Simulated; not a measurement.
**La3Tl (Pm-3m): comparison of functionals at one structure, by script**

Wanted for La3Tl (Pm-3m): a comparison of functionals at one structure.

All numbers are computed with the Python package of the program. The levels of theory stand in the script.

### 1 Starting point

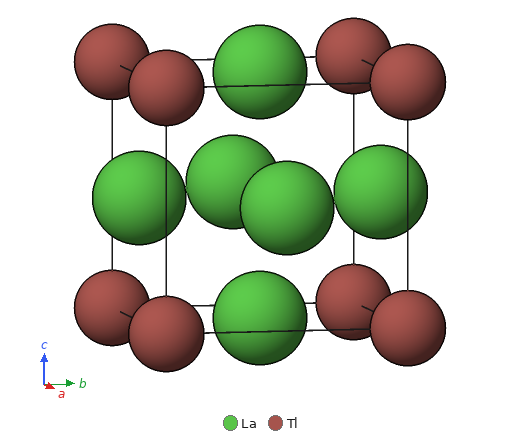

The structure that the script starts from, seen slightly off an axis (lanthanum green, thallium brown). Atoms on cell faces are repeated.

No structure file is read: the coordinates are typed or built in the script.

### 2 Script

The input, xc_la3tl.py:

```python
"""Functional comparison for La3Tl (totals differ with the potentials too)."""

import warnings

import dft as az
import pandas as pd


def main() -> None:
    warnings.simplefilter("ignore", az.DeckWarning)

    xtal = (
        az.Lattice.cubic(5.06)
        .space_group(221)
        .atom("La", (0.0, 0.5, 0.5))
        .atom("Tl", (0.0, 0.0, 0.0))
    )

    setup = (
        xtal.calculation()
        .pseudopotentials("paw")
        .basis(380, xc_grid=2)
        .kpoints(4, 4, 4, center="monkhorst-pack")
        .occupations("methfessel_paxton", width=0.05)
        .scf(extra_bands=12)
        .forces()
        .stress()
    )

    rows = []
    for value in ["lda", "rpbe", "revpbe"]:
        rep = setup.functional(value).run().report
        rows.append((value, rep["free_energy_ev"] / len(rep["lattice"]["sites"]), rep["n_iterations"], sum(rep["stress_gpa"][i][i] for i in range(3)) / 3, max(abs(f) for row in rep["forces_ev_ang"] for f in row), rep["n_kpoints"]))

    table = pd.DataFrame(rows, columns=["functional", "F/atom (eV)", "iterations", "P (GPa)", "max force (eV/A)", "k-points"])
    print(table.round(5).to_string(index=False))


if __name__ == "__main__":
    main()
```

### 3 What the engine is handed

The package turns the script's settings into the engine's input (first run):

```yaml
crystal:
  lattice:
    bravais: cubic
    a: 5.06
  space_group: 221
  atoms:
    - { symbol: La, position: [0.0, 0.5, 0.5] }
    - { symbol: Tl, position: [0.0, 0.0, 0.0] }
basis:
  ecutwfc: 380.0
  xc_grid: 2
kpoints:
  mp_grid:
    grid: [4, 4, 4]
    shift: [0.5, 0.5, 0.5]
hamiltonian:
  xc: lda
  pseudopotentials:
    kind: paw
scf:
  n_extra_bands: 12
  occupations:
    method: methfessel_paxton
    width: 0.05
output:
  forces: true
  stress: true
```

### 4 Running it

Started as:

```sh
python xc_la3tl.py
```

Output:

```text
functional  F/atom (eV)  iterations  P (GPa)  max force (eV/A)  k-points
       lda  -7344.02998           6 -3.71323               0.0         4
      rpbe  -7559.79494           8  2.10442               0.0         4
    revpbe  -7556.64062           8  1.66694               0.0         4
```

It took 7.2 s on 1 thread of Arm Neoverse V2, shared host; peak memory 0.46 GiB.

### 5 Inputs of later runs

The engine's inputs for the other runs:

Run 2, against run 1:

```diff
@@ -17 +17 @@
-  xc: lda
+  xc: rpbe
```

Run 3, against run 1:

```diff
@@ -17 +17 @@
-  xc: lda
+  xc: revpbe
```

Lines on the test bed's own set-up are left out of the output.

### 6 The engine's runs

One row for each of the 3 runs:

```
run  functional  energy (eV/atom)  pressure (GPa)  SCF cycles  CPU time (s)
  1         lda        -7344.0300           -3.71           6           1.2
  2        rpbe        -7559.7949            2.10           8           1.4
  3      revpbe        -7556.6406            1.67           8           1.4
```

Energies are free energies F = E - TS of the smeared occupations. Totals under unlike functionals or potentials can't be compared directly.

### 7 Results

```
             quantity                         value
        runs compared                             3
pressure at this cell  -3.7 (lda) to 2.1 GPa (rpbe)
```

In words: At one and the same cell, rpbe gives the highest pressure and would relax to the largest volume, lda to the smallest. The cutoff lies under the one recommended for these potentials. Under the recommended cutoff a pressure can be off by several GPa, even in sign. The mesh is modest for a metal, so energies can be off by several to tens of meV an atom and pressures by half a GPa or more; differences at equal mesh fare better. Forces vanish by symmetry here and test nothing. Pressure is positive in compression. Spin-orbit coupling, which matters for elements this heavy, is left out. Total energies of different functionals can't be compared; pressures, moments and gaps at this one structure can.
